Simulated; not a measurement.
# Geometry relaxation of H$_{2}$

- system: H$_{2}$
- method: RKS PBE0-D4/def2-TZVP

Figures and captions count atoms from 1; the log counts them from 0 in places.

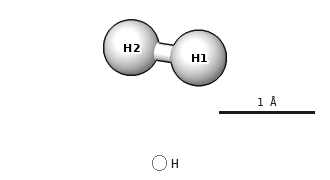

The starting structure (ball-and-stick view, seen at a tilt; atoms are numbered from 1 in the order of the input). Bond lengths as drawn: H–H 0.75 Å.

The input:
```yaml
crystal:
  periodic: [false, false, false]
  atoms:
    - {symbol: H, position_ang: [-0.569369, -1.818348, -1.287125]}
    - {symbol: H, position_ang: [-0.464140, -2.518126, -1.526289]}
basis:
  gaussian: {orbitals: def2-TZVP}
hamiltonian: {xc: pbe0, dispersion: d4}
relax: {f_tol: 0.005, max_steps: 200}
```

Machine: 8 threads of Intel Xeon, 54 GiB of memory available, shared host.

Command:
```bash
dft run in.yaml --threads 8 --pin off --events-out ev --progress --plain --max-ram 19148MiB
```

Log:
```
Functional definition: PBE0
  name "PBE0"
  cite "Adamo & Barone, J. Chem. Phys. 110, 6158 (1999) doi:10.1063/1.478522"
  cite "Perdew, Burke & Ernzerhof, Phys. Rev. Lett. 77, 3865 (1996) doi:10.1103/PhysRevLett.77.3865"
  parent pbe
  parameter a = 0.25
  parameter kappa = 0.804
  parameter beta = 0.06672455060314922
  exchange = (1 - a)*pbe_x(kappa = kappa, mu = beta*pi^2/3) + a*exact_x
  correlation = pbe_c(beta = beta)
88 factors; their error is unknown
mean field evaluation 1: about -31.7045 eV, gradient 5.0e0 eV
mean field evaluation 2: about -31.7888 eV, gradient 7.3e-1 eV
mean field evaluation 4: about -31.7886 eV, gradient 6.0e-2 eV
mean field evaluation 8: about -31.7886 eV, gradient 1.7e-5 eV
mean field -31.78863940 eV, -1.1682109508 hartree, gradient 1.7e-5 eV, S^2 0.000000; 0 other end points of the search recorded, 0 dependent functions left out
the calculation of the forces begins
reference -31.78865527 eV, -1.1682115340 hartree; 1, 1 occupied and 11, 11 virtual orbitals, 88 factors
relax step   1: F+E_penalty+E_count = -31.79024622 eV  Δ(F+E_penalty+E_count) = +0.000e0 eV  max|allowed force component| = 2.874e-2 eV/Å  Δτ_max = 0.0000 Å  (15 SCF iters, accepted)
these checks for a lower state are left out or cut short: starts, cluster_reference, orbital_swaps, neighbouring_geometries, increment
88 factors; their error is unknown
mean field -31.78865274 eV, -1.1682114412 hartree, gradient 6.0e-5 eV, S^2 0.000000; 0 other end points of the search recorded, 0 dependent functions left out
the calculation of the forces begins
reference -31.78866861 eV, -1.1682120242 hartree; 1, 1 occupied and 11, 11 virtual orbitals, 88 factors
relax step   2: F+E_penalty+E_count = -31.79025929 eV  Δ(F+E_penalty+E_count) = -1.307e-5 eV  max|allowed force component| = 7.182e-4 eV/Å  Δτ_max = 0.0004 Å  (12 SCF iters, accepted)
88 factors; their error is unknown
mean field evaluation 16: about -31.7887 eV, gradient 6.0e-5 eV
mean field -31.78865274 eV, -1.1682114412 hartree, gradient 6.0e-5 eV, S^2 0.000000; 1 other end points of the search recorded, 0 dependent functions left out
the calculation of the forces begins
reference -31.78866861 eV, -1.1682120242 hartree; 1, 1 occupied and 11, 11 virtual orbitals, 88 factors
Total energy: -31.79027515 eV, -1.1682710637 hartree
Atom 0 at    -0.569310    -1.818737    -1.287258 Å, force     0.000108    -0.000718    -0.000245 eV/Å
Atom 1 at    -0.464199    -2.517737    -1.526156 Å, force    -0.000108     0.000718     0.000245 eV/Å
Dipole moment:     0.000000    -0.000000    -0.000000 e Å
```

Trajectory as extended XYZ (Å, eV, eV/Å), 2 frames, from step=1 to step=2:
```
2
Properties=species:S:1:pos:R:3:forces:R:3 step=1 energy=-31.79025
H    -0.5694   -1.8183   -1.2871    0.0043  -0.0287  -0.0098
H    -0.4641   -2.5181   -1.5263   -0.0043   0.0287   0.0098
2
Properties=species:S:1:pos:R:3:forces:R:3 step=2 energy=-31.79026
H    -0.5693   -1.8187   -1.2873    0.0001  -0.0007  -0.0002
H    -0.4642   -2.5177   -1.5262   -0.0001   0.0007   0.0002
```

Summary:

| quantity | value |
| --- | --- |
| outcome | converged |
| total energy | −31.7903 eV |
| mean-field energy | −31.7887 eV |
| dispersion energy | −0.0016 eV |
| SCF solution under orbital rotations | stable |
| largest force (length of the vector) at the end | 0.001 eV/Å |
| dipole moment | 0.00 D |
| wall time | 0.88 s (CPU time 0.34 s) |
| peak memory | 0.52 GiB |
